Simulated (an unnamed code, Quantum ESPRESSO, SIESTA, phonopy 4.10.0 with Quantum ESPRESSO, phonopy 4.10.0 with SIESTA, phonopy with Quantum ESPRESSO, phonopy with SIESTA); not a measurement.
**SrCl2 (Fm-3m): what a setting does to phonons from forces**

Which setting is enough for the force constants of SrCl2 (Fm-3m)?

Method: DFT LDA, plane waves, GBRV ultrasoft pseudopotentials (first level), in Quantum ESPRESSO 7.5.

**1. Starting point**

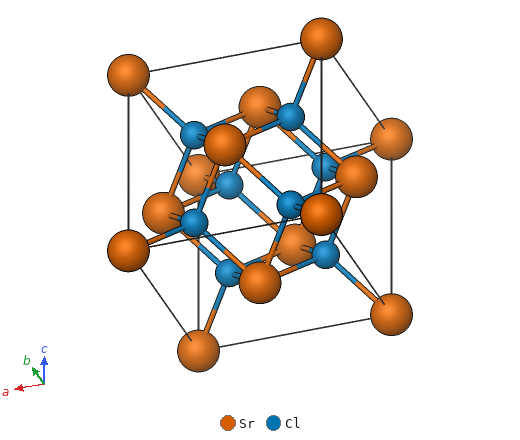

Start, viewed from a free direction; strontium orange, chlorine blue. This picture shows the conventional cell, with its axes. Some periodic images of atoms are drawn too.

**2. A first look**

A cheap run with smearing and empty bands tells whether the crystal has a gap, which sets the smearing width and the k meshes later on.

This step: DFT LDA, scalar-relativistic, plane waves, PAW; PAW set soft_1 (unnamed code).

input.yaml

```yaml
crystal:
  lattice:
    - [-3.48835, 0.0, 3.48835]
    - [0.0, 3.48835, 3.48835]
    - [-3.48835, 3.48835, 0.0]
  atoms:
    - { symbol: Sr, position: [0.0, 0.0, 0.0] }
    - { symbol: Cl, position: [0.75, 0.75, 0.75] }
    - { symbol: Cl, position: [0.25, 0.25, 0.25] }
kpoints:
  mp_grid: { grid: [4, 4, 4] }
hamiltonian:
  xc: lda
  pseudopotentials: { kind: paw, paw: { folder: soft_1 }, xc_functional: pbe }
scf:
  occupations: { method: gaussian, width: 0.1 }
output:
  forces: true
  stress: true
  eigenvalues: true
```

Command:

```
> dft run input.yaml --threads 2 --pin off --max-ram 5120MiB --backend cpu --events-out ev --progress --plain --runs-dir out
```

Numbers of over 12 decimals in the logs are rounded to 6 here.

What it wrote:

```text
Engine: dft, aarch64-unknown-linux-gnu
Pseudopotentials: kind: paw
Pseudopotential: Sr, paw, valence charge 10, recommended cutoff 420 eV (normal), soft_1/Sr.paw
Pseudopotential: Cl, paw, valence charge 7, recommended cutoff 420 eV (normal), soft_1/Cl.paw
Functional definition: SPW92
  exchange = slater_x
  correlation = pw_c
Crystal: 3 atoms, lattice volume = 84.897 Å³
Basis set: ecut = 420 eV, 1639 PW (Γ)
Bands: 16, of which v1, the nominal top of the filled ones, is band 12 counted from 1 (11 counted from 0)
Symmetry: 48 space group operations
Space group: Fm-3m (ITA 225), of the structure as read, at distance tolerance 4.4e-5 Å
k-points: 8 of 64
Non-local potential: Sr, projectors of the file, l = 0: 3, l = 1: 2, l = 2: 2
Non-local potential: Cl, projectors of the file, l = 0: 2, l = 1: 2, l = 2: 1
PAW form: soft (Blöchl's): semilocal exchange-correlation on the pseudo side does not see the compensation charge
[...]
E_ewald      = -1278.767635
  E_core_change = 0.675119  (= ΣΔE_core)
  E_smearing   = -0.000000  (= −TS)
  E_closure    = -0.000000  (closes the sum)
  Σ components = -5540.052338   (vs F -5540.052338, Δ=0.00e0)
--- Forces (eV/Å), atoms counted from 1 ---
  atom   1  Sr     0.00000000     0.00000000    -0.00000000
  atom   2  Cl     0.00000000     0.00000000    -0.00000000
  atom   3  Cl     0.00000000    -0.00000000     0.00000000
  max |Σ_I F_I| component: 1.45e-18 eV/Å
--- Stress (GPa, compression-positive) ---
       -2.843005      -0.000000       0.000000
       -0.000000      -2.843005      -0.000000
        0.000000      -0.000000      -2.843005
  P = ⅓ Tr σ = -2.8430 GPa (-28.430 kbar)
--- Band table (eV; the first three rows and the last of 8) ---
  k-point 0: bands = [... 8 lower, 0.6784, 2.5164, 2.5164, 2.5164, 7.7436, 8.6941, 8.6941, 11.4957]
  k-point 1: bands = [... 8 lower, 1.0521, 1.8913, 2.1996, 2.1996, 8.9003, 9.0899, 9.0899, 10.3496]
  k-point 2: bands = [... 8 lower, 1.2991, 1.4910, 1.7873, 1.7873, 9.3257, 9.3257, 10.1853, 10.2839]
  k-point 7: bands = [... 8 lower, 1.6154, 1.6154, 2.5381, 2.7572, 8.7747, 9.5966, 9.8615, 9.8615]
[key lines of the parts left out:]
SCF converged after 7 iterations
Free energy (F): -5540.052338 eV
Fermi energy:    5.303783 eV
```

It took 0.68 s on 2 threads of Arm Neoverse V1, shared host; peak memory 0.27 GiB; 1.2 s of CPU time.

Worked out from the results:

```
pressure          : -2.843 GPa
gap on the k-mesh : 4.882 eV
volume per atom   : 28.30 Å³
```

A gap of 4.9 eV opens on this mesh, so the crystal is taken as an insulator; the start stands at -2.8 GPa.

**3. Relaxing the cell, Quantum ESPRESSO LDA**

A level has its own equilibrium cell, which is sought here; levels that aren't relaxed below take the first one's cell. Plane waves with GBRV ultrasoft potentials: the basis doesn't move with the atoms and converges with the cutoff.

This step: DFT LDA, plane waves, GBRV ultrasoft pseudopotentials (Quantum ESPRESSO 7.5).

relax.py

```python
import os
import numpy as np
from ase.io import read, write
from ase.calculators.espresso import Espresso, EspressoProfile
from ase.constraints import FixSymmetry
from ase.optimize import BFGS
from ase.filters import FrechetCellFilter

def calculator(label):
    return Espresso(profile=EspressoProfile(command='mpirun -n 2 pw.x -nk 2', pseudo_dir=os.path.abspath('pseudo')), directory=label,
                    pseudopotentials={'Sr': 'Sr.upf', 'Cl': 'Cl.upf'}, kpts=(6, 6, 6),
                    input_data=dict(ecutwfc=54.0, ecutrho=324.0, occupations='smearing', smearing='gaussian', degauss=0.002, conv_thr=1e-10,
                                    mixing_beta=0.7, electron_maxstep=200, tprnfor=True, tstress=True))

atoms = read('POSCAR')
atoms.set_constraint(FixSymmetry(atoms, symprec=1e-3))
atoms.calc = calculator('relax')
opt = BFGS(FrechetCellFilter(atoms), trajectory='relax.traj')
if not opt.run(fmax=0.002, steps=80):
    raise RuntimeError('relaxation not converged')
print('cell', atoms.cell.cellpar().round(4), 'volume per atom', round(atoms.get_volume() / len(atoms), 4))
```

POSCAR

```
Sr Cl
 1.0000000000000000
    -3.4883500000000001    0.0000000000000000    3.4883500000000001
     0.0000000000000000    3.4883500000000001    3.4883500000000001
    -3.4883500000000001    3.4883500000000001    0.0000000000000000
 Sr  Cl 
   1   2
Direct
 -0.0000000000000000  0.0000000000000000 -0.0000000000000000
  0.7500000000000000  0.7500000000000000  0.7500000000000000
  0.2500000000000000  0.2500000000000000  0.2500000000000000
```

Command:

```
> python relax.py
```

What it wrote:

```text
[clock times left out]
Step          Energy          fmax
BFGS:    0    -1868.639794        0.506821
BFGS:    1    -1868.650271        0.463698
BFGS:    2    -1868.698907        0.055864
BFGS:    3    -1868.699643        0.005126
BFGS:    4    -1868.699643        0.000072
cell [ 4.8076  4.8076  4.8076 60.     60.     60.    ] volume per atom 26.1904
```

The steps of the relaxation:

```csv
step,energy less that of the first step (eV),volume (Å³)
1,0.0000,84.90
2,-0.0105,84.28
3,-0.0591,77.97
4,-0.0598,78.63
5,-0.0598,78.57
```

```csv
"conventional cell, symmetrised",before,after,change
a (Å),6.977,6.799,-2.5 %
b (Å),6.977,6.799,-2.5 %
c (Å),6.977,6.799,-2.5 %
volume (Å³/atom),28.30,26.19,-7.5 %
```

The relaxed structure:

```
CELL_PARAMETERS angstrom
-3.39947 0.00000 3.39947
0.00000 3.39947 3.39947
-3.39947 3.39947 0.00000
ATOMIC_POSITIONS crystal
Sr 0.00000 0.00000 0.00000
Cl 0.75000 0.75000 0.75000
Cl 0.25000 0.25000 0.25000
```

Numbers from this step:

| Property | Result |
| --- | --- |
| volume per atom | 26.19 Å³ |

The cutoff is raised for this step, since the stress converges more slowly than the forces and a low one would shrink the cell.

**4. Displaced cells, Quantum ESPRESSO LDA (own cell)**

At the zone centre all cells move alike, so single atoms of the unit cell are moved, by 0.02 Å along the few directions that symmetry leaves unlike. A plane-wave run of another program serves as the yardstick of the series.

forces.py

```python
import os
import numpy as np
from ase.io import read, write
from ase.calculators.espresso import Espresso, EspressoProfile
from glob import glob

def calculator(label):
    return Espresso(profile=EspressoProfile(command='mpirun -n 2 pw.x -nk 2', pseudo_dir=os.path.abspath('pseudo')), directory=label,
                    pseudopotentials={'Sr': 'Sr.upf', 'Cl': 'Cl.upf'}, kpts=(6, 6, 6),
                    input_data=dict(ecutwfc=40.0, ecutrho=240.0, occupations='smearing', smearing='gaussian', degauss=0.002, conv_thr=1e-10,
                                    mixing_beta=0.7, electron_maxstep=200, tprnfor=True, tstress=False))

forces = []
for name in sorted(glob('POSCAR-*')):
    atoms = read(name, format='vasp')
    atoms.calc = calculator(name.replace('POSCAR', 'disp'))
    forces.append(atoms.get_forces())
    print(name, 'energy', round(atoms.get_potential_energy(), 6), 'eV  largest force', round(float(abs(forces[-1]).max()), 5), 'eV/A', flush=True)
np.save('forces.npy', np.array(forces))
```

POSCAR

```
Sr Cl
 1.0000000000000000
    -3.3994714000000008    0.0000000000000000    3.3994714000000013
     0.0000000000000000    3.3994713999999995    3.3994714000000017
    -3.3994714000000008    3.3994713999999995    0.0000000000000000
 Sr  Cl 
   1   2
Direct
  0.0000000000000000  0.0000000000000000  0.0000000000000000
  0.7500000000000001  0.7499999999999998  0.7500000000000000
  0.2500000000000000  0.2500000000000000  0.2500000000000000
```

displace.py

```python
import phonopy
from phonopy.interface.calculator import read_crystal_structure, write_supercells_with_displacements

cell, info = read_crystal_structure('POSCAR', interface_mode='vasp')
ph = phonopy.Phonopy(cell, supercell_matrix=[1, 1, 1], primitive_matrix='P')
ph.generate_displacements(distance=0.02)
write_supercells_with_displacements('vasp', ph.supercell, ph.supercells_with_displacements)
ph.save('phonopy_disp.yaml')
print(len(ph.supercells_with_displacements), 'displaced supercells of', len(ph.supercell), 'atoms')
```

Command:

```
> python displace.py
> python forces.py
```

What it wrote:

```text
POSCAR-001 energy -1868.696057 eV  largest force 0.04937 eV/A
POSCAR-002 energy -1868.696088 eV  largest force 0.04622 eV/A
```

The largest force components lie between 0.046 and 0.049 eV/Å. The forces are taken at 40 Ry, well under the cutoff of the relaxation, so they carry a larger basis error.

**5. From forces to phonons, Quantum ESPRESSO LDA (own cell)**

Forces over shifts give the constants, symmetry fills in the rest, and the drift of the forces is removed so that the acoustic modes vanish at Γ.

phonons.py

```python
import numpy as np
import phonopy

ph = phonopy.load('phonopy_disp.yaml', produce_fc=False, is_nac=False)
f = np.load('forces.npy')
ph.forces = f - f.mean(axis=1, keepdims=True)
ph.produce_force_constants()
ph.symmetrize_force_constants()
ph.run_qpoints([[0, 0, 0]])
print('THz', np.round(ph.qpoints.frequencies[0], 3))
ph.set_irreps([0, 0, 0], degeneracy_tolerance=0.05)
ph.show_irreps()
```

Command:

```
> python phonons.py
```

What it wrote:

```text
THz [-0.     0.     0.     4.666  4.666  4.666  5.747  5.747  5.747]

-------------------------------
  Irreducible representations
-------------------------------
q-point: [0. 0. 0.]
Point group: m-3m
Point group at q-point: m-3m

Original rotation matrices:

     1         2         3         4         5         6
 --------  --------  --------  --------  --------  --------
  1  0  0  -1  0  0   1  1  1  -1 -1 -1   0  1  0   0 -1  0
  0  1  0   0 -1  0   0  0 -1   0  0  1   1  0  0  -1  0  0
  0  0  1   0  0 -1  -1  0  0   1  0  0  -1 -1 -1   1  1  1

     7         8         9        10        11        12
 --------  --------  --------  --------  --------  --------
  0  0 -1   0  0  1   0  0  1   0  0 -1  -1  0  0   1  0  0
  1  1  1  -1 -1 -1  -1 -1 -1   1  1  1   0 -1  0   0  1  0
  0 -1  0   0  1  0   1  0  0  -1  0  0   1  1  1  -1 -1 -1

    13        14        15        16        17        18
 --------  --------  --------  --------  --------  --------
 -1 -1 -1   1  1  1   0 -1  0   0  1  0   0  0  1   0  0 -1
  0  0  1   0  0 -1  -1  0  0   1  0  0   0  1  0   0 -1  0
  0  1  0   0 -1  0   0  0 -1   0  0  1  -1 -1 -1   1  1  1

    19        20        21        22        23        24
 --------  --------  --------  --------  --------  --------
 -1  0  0   1  0  0  -1 -1 -1   1  1  1   0 -1  0   0  1  0
  0  0 -1   0  0  1   1  0  0  -1  0  0   1  1  1  -1 -1 -1
  0 -1  0   0  1  0   0  0  1   0  0 -1  -1  0  0   1  0  0

    25        26        27        28        29        30
 --------  --------  --------  --------  --------  --------
  1  0  0  -1  0  0   1  1  1  -1 -1 -1   0  1  0   0 -1  0
 -1 -1 -1   1  1  1   0 -1  0   0  1  0   0  0  1   0  0 -1
  0  1  0   0 -1  0   0  0 -1   0  0  1   1  0  0  -1  0  0

    31        32        33        34        35        36
 --------  --------  --------  --------  --------  --------
  0  0 -1   0  0  1  -1 -1 -1   1  1  1   0 -1  0   0  1  0
[...]
37        38        39        40        41        42
 --------  --------  --------  --------  --------  --------
[...]
43        44        45        46        47        48
 --------  --------  --------  --------  --------  --------
[...]
Transformation matrix:

-0.500  0.000 -0.500
 0.000  0.500  0.500
 0.500  0.500  0.000

Rotation matrices after transformation matrix:

     E         i        C4        S4       C4^2       sgh
 --------  --------  --------  --------  --------  --------
[...]
C4        S4       C4^2       sgh       C2        sgd
 --------  --------  --------  --------  --------  --------
[...]
C4^2       sgh       C2        sgd       C3        S6
 --------  --------  --------  --------  --------  --------
[...]
C2        sgd       C3        S6        C4        S4
 --------  --------  --------  --------  --------  --------
[...]
C3        S6        C2        sgd       C3        S6
 --------  --------  --------  --------  --------  --------
[...]
C4        S4        C3        S6        C4        S4
 --------  --------  --------  --------  --------  --------
[...]
0  1  0   0 -1  0   0  0  1   0  0 -1   0  0  1   0  0 -1
  1  0  0  -1  0  0   1  0  0  -1  0  0   0 -1  0   0  1  0

    C3        S6        C2        sgd       C3        S6
 --------  --------  --------  --------  --------  --------
  0 -1  0   0  1  0  -1  0  0   1  0  0   0 -1  0   0  1  0
  0  0  1   0  0 -1   0  0  1   0  0 -1   0  0 -1   0  0  1
 -1  0  0   1  0  0   0  1  0   0 -1  0   1  0  0  -1  0  0

    C2        sgd       C3        S6        C4        S4
 --------  --------  --------  --------  --------  --------
 -1  0  0   1  0  0   0  1  0   0 -1  0   1  0  0  -1  0  0
  0  0 -1   0  0  1   0  0 -1   0  0  1   0  0 -1   0  0  1
  0 -1  0   0  1  0  -1  0  0   1  0  0   0  1  0   0 -1  0

Character table:

  1 (  -0.000): T1u
    ( 3,   0.0) ( 3, 180.0) ( 1,   0.0) ( 1, 180.0) ( 1, 180.0) ( 1,   0.0)
    ( 1,   0.0) ( 1, 180.0) ( 1, 180.0) ( 1,   0.0) ( 1, 180.0) ( 1,   0.0)
    ( 1, 180.0) ( 1,   0.0) ( 1, 180.0) ( 1,   0.0) ( 0,   0.0) ( 0,   0.0)
    ( 1, 180.0) ( 1,   0.0) ( 0,   0.0) ( 0,   0.0) ( 1,   0.0) ( 1, 180.0)
    ( 0,   0.0) ( 0,   0.0) ( 1, 180.0) ( 1,   0.0) ( 0,   0.0) ( 0,   0.0)
    ( 1,   0.0) ( 1, 180.0) ( 0,   0.0) ( 0,   0.0) ( 1,   0.0) ( 1, 180.0)
    ( 0,   0.0) ( 0,   0.0) ( 1, 180.0) ( 1,   0.0) ( 0,   0.0) ( 0,   0.0)
    ( 1, 180.0) ( 1,   0.0) ( 0,   0.0) ( 0,   0.0) ( 1,   0.0) ( 1, 180.0)

  4 (   4.666): T1u
    ( 3,   0.0) ( 3, 180.0) ( 1,   0.0) ( 1, 180.0) ( 1, 180.0) ( 1,   0.0)
    ( 1,   0.0) ( 1, 180.0) ( 1, 180.0) ( 1,   0.0) ( 1, 180.0) ( 1,   0.0)
    ( 1, 180.0) ( 1,   0.0) ( 1, 180.0) ( 1,   0.0) ( 0,   0.0) ( 0,   0.0)
    ( 1, 180.0) ( 1,   0.0) ( 0,   0.0) ( 0,   0.0) ( 1,   0.0) ( 1, 180.0)
    ( 0,   0.0) ( 0,   0.0) ( 1, 180.0) ( 1,   0.0) ( 0,   0.0) ( 0,   0.0)
    ( 1,   0.0) ( 1, 180.0) ( 0,   0.0) ( 0,   0.0) ( 1,   0.0) ( 1, 180.0)
    ( 0,   0.0) ( 0,   0.0) ( 1, 180.0) ( 1,   0.0) ( 0,   0.0) ( 0,   0.0)
    ( 1, 180.0) ( 1,   0.0) ( 0,   0.0) ( 0,   0.0) ( 1,   0.0) ( 1, 180.0)

  7 (   5.747): T2g
    ( 3,   0.0) ( 3,   0.0) ( 1, 180.0) ( 1, 180.0) ( 1, 180.0) ( 1, 180.0)
    ( 1, 180.0) ( 1, 180.0) ( 1, 180.0) ( 1, 180.0) ( 1,   0.0) ( 1,   0.0)
    ( 1, 180.0) ( 1, 180.0) ( 1,   0.0) ( 1,   0.0) ( 0,   0.0) ( 0,   0.0)
    ( 1,   0.0) ( 1,   0.0) ( 0,   0.0) ( 0,   0.0) ( 1, 180.0) ( 1, 180.0)
    ( 0,   0.0) ( 0,   0.0) ( 1,   0.0) ( 1,   0.0) ( 0,   0.0) ( 0,   0.0)
    ( 1, 180.0) ( 1, 180.0) ( 0,   0.0) ( 0,   0.0) ( 1, 180.0) ( 1, 180.0)
    ( 0,   0.0) ( 0,   0.0) ( 1,   0.0) ( 1,   0.0) ( 0,   0.0) ( 0,   0.0)
    ( 1,   0.0) ( 1,   0.0) ( 0,   0.0) ( 0,   0.0) ( 1, 180.0) ( 1, 180.0)
```

Worked out from the results:

| Property | Result |
| --- | --- |
| highest optical zone-centre mode (no LO-TO term) | 191.7 cm⁻¹ |
| lowest optical zone-centre mode | 155.6 cm⁻¹ |

No LO-TO term; unit eigenvectors of the mass-weighted matrix. Modes at Γ, with each element's share of the kinetic energy:

```csv
mode,frequency (cm⁻¹),symmetry,Sr %,Cl %
1,0.0,T1u,55,45
2,0.0,T1u,55,45
3,0.0,T1u,55,45
4,155.6,T1u,45,55
5,155.6,T1u,45,55
6,155.6,T1u,45,55
7,191.7,T2g,0,100
8,191.7,T2g,0,100
9,191.7,T2g,0,100
```

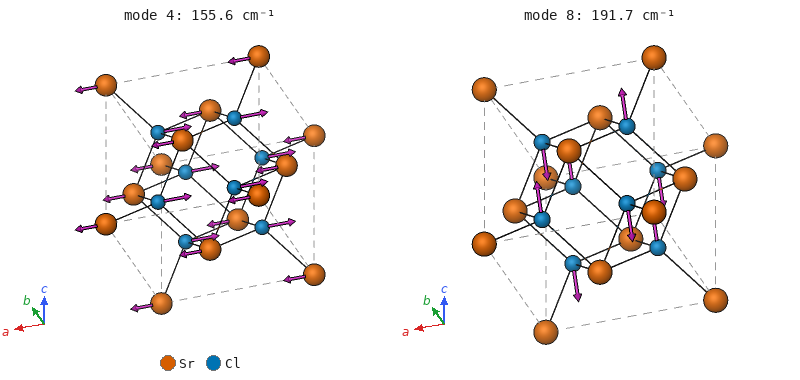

Displacement patterns of modes 4 and 8 at Γ; arrows are exaggerated. Some periodic images of atoms are drawn too.

The lowest optical mode at Γ lies at 156 cm⁻¹.

**6. Displaced cells, energy shift 0.001 Ry**

The energy shift sets how far the orbitals reach: a small one means longer, softer and dearer orbitals. Strictly confined atomic orbitals (SZ) keep the basis small; forces then carry an error of the basis and a ripple from the real-space grid.

This step: DFT LDA, numerical atomic orbitals (SZ), PseudoDojo norm-conserving pseudopotentials converted to PSML (SIESTA 5.4.2).

forces.py

```python
import os
import numpy as np
from ase.io import read, write
from ase.units import Rydberg
from ase.calculators.siesta import Siesta
from ase.calculators.siesta.parameters import Species
from glob import glob

def calculator(label):
    return Siesta(label='siesta', directory=label, command='mpirun -n 2 siesta < PREFIX.fdf > PREFIX.out', xc='PW92', basis_set='SZ',
                  energy_shift=0.001 * Rydberg, mesh_cutoff=800 * Rydberg, spin='non-polarized', pseudo_path=os.path.abspath('pseudo'), symlink_pseudos=True,
                  species=[Species(symbol=e, basis_set='SZ', pseudopotential=e + '.psml') for e in ['Sr', 'Cl']],
                  fdf_arguments={'kgrid.MonkhorstPack': ['6 0 0 0.0', '0 6 0 0.0', '0 0 6 0.0'], 'SCF.DM.Tolerance': 1e-6, 'MaxSCFIterations': 200, 'SCF.MustConverge': True,
                                 'ElectronicTemperature': '0.01 eV', 'SCF.Mixer.Weight': 0.2, 'SCF.Mixer.History': 8, 'Diag.ParallelOverK': True,
                                 'Grid.CellSampling': ['0.5 0.5 0.0', '0.5 0.0 0.5', '0.0 0.5 0.5']})

forces = []
for name in sorted(glob('POSCAR-*')):
    atoms = read(name, format='vasp')
    atoms.calc = calculator(name.replace('POSCAR', 'disp'))
    forces.append(atoms.get_forces())
    print(name, 'energy', round(atoms.get_potential_energy(), 6), 'eV  largest force', round(float(abs(forces[-1]).max()), 5), 'eV/A', flush=True)
np.save('forces.npy', np.array(forces))
```

POSCAR is that of step 4.

displace.py is that of step 4.

Command:

```
> python displace.py
> python forces.py
```

What it wrote:

```text
POSCAR-001 energy -1828.822641 eV  largest force 0.09355 eV/A
POSCAR-002 energy -1828.822832 eV  largest force 0.07995 eV/A
```

The largest force components lie between 0.080 and 0.094 eV/Å.

**7. From forces to phonons, energy shift 0.001 Ry**

phonons.py is that of step 5.

Command:

```
> python phonons.py
```

What it wrote:

```text
THz [-0.     0.     0.     6.417  6.417  6.417  7.436  7.436  7.436]

-------------------------------
  Irreducible representations
-------------------------------
q-point: [0. 0. 0.]
Point group: m-3m
Point group at q-point: m-3m

Original rotation matrices:

     1         2         3         4         5         6
 --------  --------  --------  --------  --------  --------
  1  0  0  -1  0  0   1  1  1  -1 -1 -1   0  1  0   0 -1  0
  0  1  0   0 -1  0   0  0 -1   0  0  1   1  0  0  -1  0  0
  0  0  1   0  0 -1  -1  0  0   1  0  0  -1 -1 -1   1  1  1

     7         8         9        10        11        12
 --------  --------  --------  --------  --------  --------
[...]
13        14        15        16        17        18
 --------  --------  --------  --------  --------  --------
[...]
37        38        39        40        41        42
[...]
43        44        45        46        47        48
[...]
Transformation matrix:

-0.500  0.000 -0.500
 0.000  0.500  0.500
 0.500  0.500  0.000

[...]
C4        S4       C4^2       sgh       C2        sgd
[...]
C4^2       sgh       C2        sgd       C3        S6
[...]
C2        sgd       C3        S6        C4        S4
[...]
C3        S6        C2        sgd       C3        S6
[...]
C4        S4        C3        S6        C4        S4
[...]
C3        S6        C2        sgd       C3        S6
 --------  --------  --------  --------  --------  --------
[...]
C2        sgd       C3        S6        C4        S4
 --------  --------  --------  --------  --------  --------
[...]
0  0 -1   0  0  1   0  0 -1   0  0  1   0  0 -1   0  0  1
  0 -1  0   0  1  0  -1  0  0   1  0  0   0  1  0   0 -1  0

Character table:

  1 (  -0.000): T1u
    ( 3,   0.0) ( 3, 180.0) ( 1,   0.0) ( 1, 180.0) ( 1, 180.0) ( 1,   0.0)
    ( 1,   0.0) ( 1, 180.0) ( 1, 180.0) ( 1,   0.0) ( 1, 180.0) ( 1,   0.0)
    ( 1, 180.0) ( 1,   0.0) ( 1, 180.0) ( 1,   0.0) ( 0,   0.0) ( 0,   0.0)
[...]
4 (   6.417): T1u
[...]
7 (   7.436): T2g
[...]
( 0,   0.0) ( 0,   0.0) ( 1,   0.0) ( 1,   0.0) ( 0,   0.0) ( 0,   0.0)
    ( 1,   0.0) ( 1,   0.0) ( 0,   0.0) ( 0,   0.0) ( 1, 180.0) ( 1, 180.0)
```

The highest optical mode goes from 192 cm⁻¹ in the first run to 248 cm⁻¹ in the same cell.

(Continued in part 2 of 2.)

[Host names and launcher messages were left out of these logs when they were recorded.]

[Logs are printed without paths, hosts, clocks, repeated set-up lines and the standing remarks that a program may print on its own settings, such as how far it seeks lower states.]

[Hosts, paths, dates, database ids (printed as entryN), source tags and the programs' standing remarks are cut or masked in the printed files.]
